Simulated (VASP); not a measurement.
# Neighbours in KBr, shell by shell

KBr (space group Fm3̄m, No. 225), with a = 6.380 Å. Cell and atoms were relaxed with LDA in VASP.

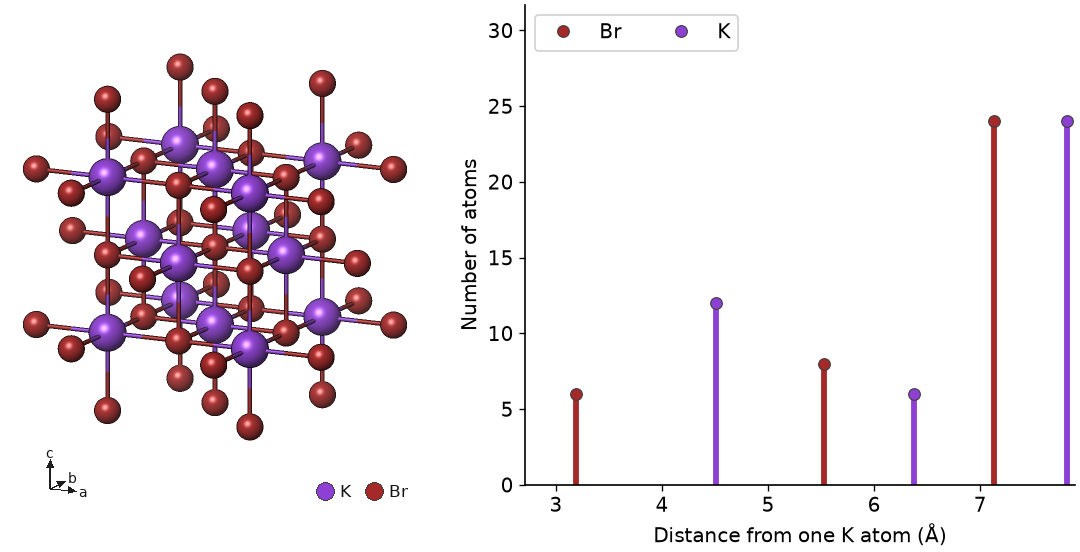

Counting outward from one K, the atoms come in shells: 6 Br at 3.19 Å, 12 K at 4.51 Å, 8 Br at 5.52 Å and 6 K at 6.38 Å. These are the distances at which a pair distribution function of the crystal peaks. The nearest other K atoms lie 4.51 Å away, 1.41 times as far as the first shell.

| distance (Å) | element | atoms |
| --- | --- | --- |
| 3.190 | Br | 6 |
| 4.511 | K | 12 |
| 5.525 | Br | 8 |
| 6.380 | K | 6 |
| 7.133 | Br | 24 |
| 7.813 | K | 24 |

The run (VASP, cell relaxation, LDA, KBr, 2 atoms, k-mesh 6×6×6, cutoff 450 eV) took 23 s on 4 MPI ranks of AMD EPYC 7R43 (Zen 3), shared host.
